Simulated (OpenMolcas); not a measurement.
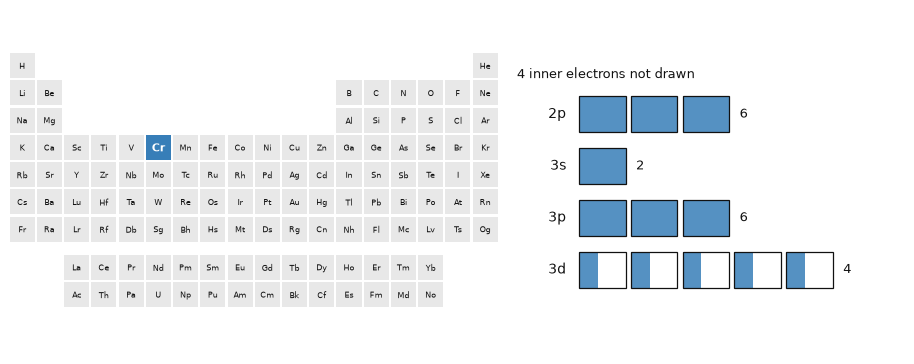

**Figure 1.** Left, the place of chromium in the periodic table; right, the outer shells of the leading configuration of the lowest level: a box for each of the 2l + 1 orbitals, shaded by the share of the shell that is filled, with the electron count at the right.

## Cr²⁺: multiconfigurational calculation (part 1 of 2)

Cr²⁺, among 6 point charges of −1.3 e at 1.74 Å, trigonal antiprism (D3d), axial distortion 0.93, whose field is part of the energies. Computed at this level: state-averaged CASSCF, active space 4 electrons in the shell 3d, basis ANO-RCC-VDZP, DKH2 scalar Hamiltonian, spin-orbit coupling by RASSI with atomic mean-field integrals (OpenMolcas).

### Input
```
&GATEWAY
Coord
1

Cr 0.0 0.0 0.0
Basis=ANO-RCC-VDZP
Group=XYZ
NoMove
AngMom=0.0 0.0 0.0
AMFI
XField
3 Angstrom 0
0.000000 1.350400 1.097279 -1.300000
1.169480 -0.675200 1.097279 -1.300000
1.169480 0.675200 -1.097279 -1.300000
&SEWARD
&RASSCF
FileOrb=start.orb
Symmetry=1
Spin=5
nActEl=4 0 0
Inactive=3 6
Ras2=5 0
CIRoot=5 5 1
SDav=5
CIMx=300
Iter=120 100
PrWF=0.3
OrbListing=Nothing
MaxOrb=0
>>> COPY $Project.JobIph JOB001
&RASSCF
FileOrb=start.orb
Symmetry=1
Spin=3
nActEl=4 0 0
Inactive=3 6
Ras2=5 0
CIRoot=45 45 1
SDav=45
CIMx=300
Iter=120 100
PrWF=0.3
OrbListing=Nothing
MaxOrb=0
>>> COPY $Project.JobIph JOB002
&RASSCF
FileOrb=start.orb
Symmetry=1
Spin=1
nActEl=4 0 0
Inactive=3 6
Ras2=5 0
CIRoot=50 50 1
SDav=50
CIMx=300
Iter=120 100
PrWF=0.3
OrbListing=Nothing
MaxOrb=0
>>> COPY $Project.JobIph JOB003
&RASSI
NrOfJobIphs=3 5 45 50
1 2 3 4 5
1 2 3 4 5 6 7 8 9 10 11 12 13 14 15 16 17 18 19 20 21 22 23 24 25 26 27
28 29 30 31 32 33 34 35 36 37 38 39 40 41 42 43 44 45
1 2 3 4 5 6 7 8 9 10 11 12 13 14 15 16 17 18 19 20 21 22 23 24 25 26 27
28 29 30 31 32 33 34 35 36 37 38 39 40 41 42 43 44 45 46 47 48 49 50
IphNames
JOB001
JOB002
JOB003
EJob
SpinOrbit
DIPRint=1.0
SOCoupling=1000.0
Subsets=2
Property=9
'ANGMOM' 1 'ANGMOM' 2 'ANGMOM' 3 'MLTPL  1' 1 'MLTPL  1' 2 'MLTPL  1' 3
'AMFI' 1 'AMFI' 2 'AMFI' 3
SOProperty=3
'ANGMOM' 1 'ANGMOM' 2 'ANGMOM' 3
```

The file start.orb holds starting orbitals from an earlier step. A driver script formed the levels outside the program, from RASSI's spin-orbit matrix and the active-space energies, averaged over the components of each term or state.

Hardware: 1 CPU thread, shared host.

Run as:
```bash
OMP_NUM_THREADS=1 MOLCAS_MEM=1689 MOLCAS_PROJECT=a pymolcas a.inp > a.log  # once for each step of the input, in one work folder
```

### The program's output (extracts)
```
--- SEWARD ---
Basis set label: CR.ANO-RCC...5S4P2D1F.

      Electronic valence basis set:
      ------------------
      Associated Effective Charge  24.000000 au
      Associated Actual Charge     24.000000 au
      Nuclear Model: Point charge

      Shell  nPrim  nBasis  Cartesian Spherical Contaminant
         s      21       5        X
         p      15       4        X
         d      10       2                 X
         f       6       1                 X
                  Relativistic Douglas-Kroll-Hess integrals:
                    - DKH order of Hamiltonian: 2
                    - DKH order of Properties : 0
                  Atomic mean-field integrals
--- RASSCF ---
Wave function specifications:
      -----------------------------

      Number of closed shell electrons          18
      Number of electrons in active shells       4
      Max number of holes in RAS1 space          0
      Max nr of electrons in RAS3 space          0
      Number of inactive orbitals                9
      Number of active orbitals                  5
      Number of secondary orbitals              20
      Spin quantum number                      2.0
      State symmetry                             1
Orbital specifications:
      -----------------------

      Symmetry species                           1   2
                                                ag  au
      Frozen orbitals                            0   0
      Inactive orbitals                          3   6
      Active orbitals                            5   0
      RAS1 orbitals                              0   0
      RAS2 orbitals                              5   0
      RAS3 orbitals                              0   0
      Secondary orbitals                         7  13
      Deleted orbitals                           0   0
      Number of basis functions                 15  19
      Number of CSFs                             5
      Number of root(s) required                 5
      Iter CI   SX   CI       RASSCF       Energy    max ROT     max BLB   max BLB  Level Ln srch  Step   QN
          iter iter root      energy       change     param      element    value   shift minimum  type update
 Nr of preliminary CI iterations:   1
      Total energies have been shifted. Add                -1000.00 au
        1   1    8    0   -53.56933786    0.00E+00  -1.02E-01*   6  12 2 -1.80E-01*  0.48   0.00    SX    NO
        2   1    8    0   -53.62267688   -5.33E-02*  3.83E-02    4  10 2  1.15E-01*  0.63   0.00    SX    NO
        3   1    7    0   -53.63038930   -7.71E-03* -2.86E-02    6  12 2 -2.23E-02*  0.58   0.00    SX    NO
        4   1    7    0   -53.63188354   -1.49E-03*  2.62E-02    4  10 2  1.11E-02*  0.59   0.00    SX    NO
        5   1    7    0   -53.63248438   -6.01E-04*  6.39E-02    6   9 1  8.53E-03*  0.58   2.11    QN   YES
        6   1    7    0   -53.63328963   -8.05E-04*  3.81E-02    4  10 2 -1.06E-02*  0.57   1.65    LS   YES
        7   1    7    0   -53.63343525   -1.46E-04*  1.83E-02    4  10 2 -1.56E-02*  0.56   1.09    QN   YES
        8   1    7    0   -53.63364170   -2.06E-04*  1.89E-02    4  10 2 -6.76E-03*  0.56   2.08    LS   YES
        9   1    6    0   -53.63371593   -7.42E-05*  4.83E-03    6  12 2  2.33E-03*  0.56   1.04    QN   YES
       10   1    6    0   -53.63373770   -2.18E-05*  2.40E-03    6  12 2  1.04E-03*  0.55   1.50    LS   YES
       11   1    6    0   -53.63374042   -2.72E-06* -6.80E-04    4  10 2  4.20E-04*  0.55   1.01    QN   YES
       12   1    5    0   -53.63374073   -3.12E-07* -3.40E-04    4  10 2  1.27E-04*  0.55   1.50    LS   YES
       13   1    5    0   -53.63374077   -3.90E-08* -2.69E-04    3  12 2  5.84E-05   0.55   1.00    QN   YES
       14   1    4    0   -53.63374078   -1.05E-08*  6.14E-05    6  13 1 -1.21E-05   0.55   1.26    QN   YES
       15   1    3    0   -53.63374078   -6.87E-10   3.52E-06    6  13 1 -3.57E-06   0.55   1.09    QN   YES
      Convergence after 15 iterations
       16   1    3    0   -53.63374078   -2.91E-11   3.52E-06    6  13 1 -9.85E-07   0.55   1.09    QN   YES
      Natural orbitals and occupation numbers for root  1
      sym 1:   1.000000   1.000000   1.000000   0.000000   1.000000
      Natural orbitals and occupation numbers for root  2
      sym 1:   1.000000   1.000000   1.000000   1.000000  -0.000000
      Natural orbitals and occupation numbers for root  3
      sym 1:   1.000000   1.000000  -0.000000   1.000000   1.000000
::    RASSCF root number  1 Total energy:  -1053.65786285
::    RASSCF root number  2 Total energy:  -1053.65786283
::    RASSCF root number  3 Total energy:  -1053.62341366
::    RASSCF root number  4 Total energy:  -1053.61478230
::    RASSCF root number  5 Total energy:  -1053.61478226
--- RASSCF ---
Wave function specifications:
      -----------------------------

      Number of closed shell electrons          18
      Number of electrons in active shells       4
      Max number of holes in RAS1 space          0
      Max nr of electrons in RAS3 space          0
      Number of inactive orbitals                9
      Number of active orbitals                  5
      Number of secondary orbitals              20
      Spin quantum number                      1.0
      State symmetry                             1
Orbital specifications:
      -----------------------

      Symmetry species                           1   2
                                                ag  au
      Frozen orbitals                            0   0
      Inactive orbitals                          3   6
      Active orbitals                            5   0
      RAS1 orbitals                              0   0
      RAS2 orbitals                              5   0
      RAS3 orbitals                              0   0
      Secondary orbitals                         7  13
      Deleted orbitals                           0   0
      Number of basis functions                 15  19
      Number of CSFs                            45
      Number of root(s) required                45
      Iter CI   SX   CI       RASSCF       Energy    max ROT     max BLB   max BLB  Level Ln srch  Step   QN
          iter iter root      energy       change     param      element    value   shift minimum  type update
 Nr of preliminary CI iterations:   1
      Total energies have been shifted. Add                -1000.00 au
        1   1    6    0   -53.50174905    0.00E+00   1.93E-02    5  12 1 -1.62E-02*  0.54   0.00    SX    NO
        2   1    7    0   -53.50309583   -1.35E-03*  8.83E-03    4  10 2 -1.87E-02*  0.52   0.00    SX    NO
        3   1    6    0   -53.50333621   -2.40E-04*  1.02E-02    6   9 1  3.89E-03*  0.52   0.00    SX    NO
        4   1    6    0   -53.50341898   -8.28E-05*  7.47E-03    4  10 2 -2.98E-03*  0.52   0.00    SX    NO
        5   1    6    0   -53.50346751   -4.85E-05*  3.61E-02    6   9 1  2.68E-03*  0.52   2.50    QN   YES
        6   1    6    0   -53.50358366   -1.16E-04* -9.17E-03    4  10 2  2.23E-03*  0.51   1.21    QN   YES
        7   1    6    0   -53.50359341   -9.75E-06*  1.56E-03    4  10 2  1.02E-03*  0.50   1.30    QN   YES
        8   1    5    0   -53.50359476   -1.35E-06*  3.15E-04    3  10 1  1.65E-04*  0.50   1.16    QN   YES
        9   1    4    0   -53.50359482   -5.66E-08*  8.30E-05    5   8 2 -1.06E-05   0.50   1.08    QN   YES
       10   1    3    0   -53.50359482   -7.84E-10  -6.77E-06    6  12 2 -3.50E-06   0.50   1.12    QN   YES
      Convergence after 10 iterations
       11   1    3    0   -53.50359482   -3.30E-11  -6.77E-06    6  12 2 -9.00E-07   0.50   1.12    QN   YES
      Natural orbitals and occupation numbers for root  1
      sym 1:   1.892335   0.984737   1.012744   0.083099   0.027085
      Natural orbitals and occupation numbers for root  2
      sym 1:   1.001177   1.892397   0.996505   0.029056   0.080865
      Natural orbitals and occupation numbers for root  3
      sym 1:   0.996158   0.996158   1.923478   0.042104   0.042103
::    RASSCF root number  1 Total energy:  -1053.59843987
::    RASSCF root number  2 Total energy:  -1053.59843985
::    RASSCF root number  3 Total energy:  -1053.59674129
::    RASSCF root number  4 Total energy:  -1053.57175056
::    RASSCF root number  5 Total energy:  -1053.57175056
::    RASSCF root number  6 Total energy:  -1053.57000460
::    RASSCF root number  7 Total energy:  -1053.56782878
::    RASSCF root number  8 Total energy:  -1053.56782877
::    RASSCF root number  9 Total energy:  -1053.56579219
::    RASSCF root number 10 Total energy:  -1053.56579214
::    RASSCF root number 11 Total energy:  -1053.56546891
::    RASSCF root number 12 Total energy:  -1053.55684657
::    RASSCF root number 13 Total energy:  -1053.55543968
::    RASSCF root number 14 Total energy:  -1053.53976301
::    RASSCF root number 15 Total energy:  -1053.53976299
::    RASSCF root number 16 Total energy:  -1053.53451135
::    RASSCF root number 17 Total energy:  -1053.53451130
::    RASSCF root number 18 Total energy:  -1053.53315125
::    RASSCF root number 19 Total energy:  -1053.53000653
::    RASSCF root number 20 Total energy:  -1053.53000651
::    RASSCF root number 21 Total energy:  -1053.52239333
::    RASSCF root number 22 Total energy:  -1053.51734552
::    RASSCF root number 23 Total energy:  -1053.51734546
::    RASSCF root number 24 Total energy:  -1053.51660192
::    RASSCF root number 25 Total energy:  -1053.50475957
::    RASSCF root number 26 Total energy:  -1053.50475955
::    RASSCF root number 27 Total energy:  -1053.50016141
::    RASSCF root number 28 Total energy:  -1053.49878512
::    RASSCF root number 29 Total energy:  -1053.49878509
::    RASSCF root number 30 Total energy:  -1053.49196557
--- RASSCF ---
Wave function specifications:
      -----------------------------

      Number of closed shell electrons          18
      Number of electrons in active shells       4
      Max number of holes in RAS1 space          0
      Max nr of electrons in RAS3 space          0
      Number of inactive orbitals                9
      Number of active orbitals                  5
      Number of secondary orbitals              20
      Spin quantum number                      0.0
      State symmetry                             1
Orbital specifications:
      -----------------------

      Symmetry species                           1   2
                                                ag  au
      Frozen orbitals                            0   0
      Inactive orbitals                          3   6
      Active orbitals                            5   0
      RAS1 orbitals                              0   0
      RAS2 orbitals                              5   0
      RAS3 orbitals                              0   0
      Secondary orbitals                         7  13
      Deleted orbitals                           0   0
      Number of basis functions                 15  19
      Number of CSFs                            50
      Number of root(s) required                50
      Iter CI   SX   CI       RASSCF       Energy    max ROT     max BLB   max BLB  Level Ln srch  Step   QN
          iter iter root      energy       change     param      element    value   shift minimum  type update
 Nr of preliminary CI iterations:   1
      Total energies have been shifted. Add                -1000.00 au
        1   1    6    0   -53.43940033    0.00E+00   8.11E-03    7  14 1 -8.46E-03*  0.49   0.00    SX    NO
        2   1    7    0   -53.43971745   -3.17E-04*  2.32E-03    4  10 2 -9.48E-03*  0.48   0.00    SX    NO
        3   1    6    0   -53.43976935   -5.19E-05*  3.49E-03    6   9 1  1.29E-03*  0.49   0.00    SX    NO
        4   1    6    0   -53.43978344   -1.41E-05*  2.08E-03    5  11 2 -1.61E-03*  0.48   0.00    SX    NO
        5   1    6    0   -53.43978997   -6.53E-06*  6.13E-03    6   9 1  7.71E-04*  0.48   1.95    QN   YES
        6   1    6    0   -53.43979908   -9.11E-06*  3.19E-03    5  11 2  1.02E-03*  0.48   1.52    LS   YES
        7   1    6    0   -53.43980031   -1.23E-06*  8.31E-04    5  11 2  1.48E-03*  0.48   1.01    QN   YES
        8   1    6    0   -53.43980161   -1.30E-06*  4.54E-04    4  10 2  4.93E-04*  0.48   1.55    LS   YES
        9   1    5    0   -53.43980179   -1.85E-07* -7.23E-05    7  14 1  1.00E-04*  0.48   1.00    QN   YES
       10   1    5    0   -53.43980183   -4.36E-08*  2.29E-05    7  14 1  2.38E-05   0.48   1.31    QN   YES
       11   1    3    0   -53.43980184   -2.70E-09  -1.28E-06    6  12 2 -1.91E-06   0.48   1.01    QN   YES
      Convergence after 11 iterations
       12   1    3    0   -53.43980184   -9.78E-12  -1.28E-06    6  12 2 -5.38E-07   0.48   1.01    QN   YES
      Natural orbitals and occupation numbers for root  1
      sym 1:   1.659528   0.064630   1.659532   0.064629   0.551681
      Natural orbitals and occupation numbers for root  2
      sym 1:   1.064664   0.929162   0.060781   0.077233   1.868161
      Natural orbitals and occupation numbers for root  3
      sym 1:   1.786749   0.046268   1.331956   0.118205   0.716822
::    RASSCF root number  1 Total energy:  -1053.55596504
::    RASSCF root number  2 Total energy:  -1053.55441122
::    RASSCF root number  3 Total energy:  -1053.55441119
::    RASSCF root number  4 Total energy:  -1053.54934168
::    RASSCF root number  5 Total energy:  -1053.54934163
::    RASSCF root number  6 Total energy:  -1053.53153891
::    RASSCF root number  7 Total energy:  -1053.52889321
::    RASSCF root number  8 Total energy:  -1053.52889317
::    RASSCF root number  9 Total energy:  -1053.52693571
::    RASSCF root number 10 Total energy:  -1053.52654582
::    RASSCF root number 11 Total energy:  -1053.52241720
::    RASSCF root number 12 Total energy:  -1053.51825708
::    RASSCF root number 13 Total energy:  -1053.51825704
::    RASSCF root number 14 Total energy:  -1053.50272205
::    RASSCF root number 15 Total energy:  -1053.50272200
::    RASSCF root number 16 Total energy:  -1053.48885420
::    RASSCF root number 17 Total energy:  -1053.48885419
::    RASSCF root number 18 Total energy:  -1053.48882177
::    RASSCF root number 19 Total energy:  -1053.47920801
::    RASSCF root number 20 Total energy:  -1053.47920796
::    RASSCF root number 21 Total energy:  -1053.47719120
::    RASSCF root number 22 Total energy:  -1053.46049648
::    RASSCF root number 23 Total energy:  -1053.46049648
::    RASSCF root number 24 Total energy:  -1053.45986887
::    RASSCF root number 25 Total energy:  -1053.45802716
::    RASSCF root number 26 Total energy:  -1053.45802712
::    RASSCF root number 27 Total energy:  -1053.45107837
::    RASSCF root number 28 Total energy:  -1053.44211452
::    RASSCF root number 29 Total energy:  -1053.44211450
::    RASSCF root number 30 Total energy:  -1053.43716838
```

(Continued in part 2.) Outcome of the run: converged.

Run time: the OpenMolcas run behind this took 22 s of wall time on one thread (processor not recorded).
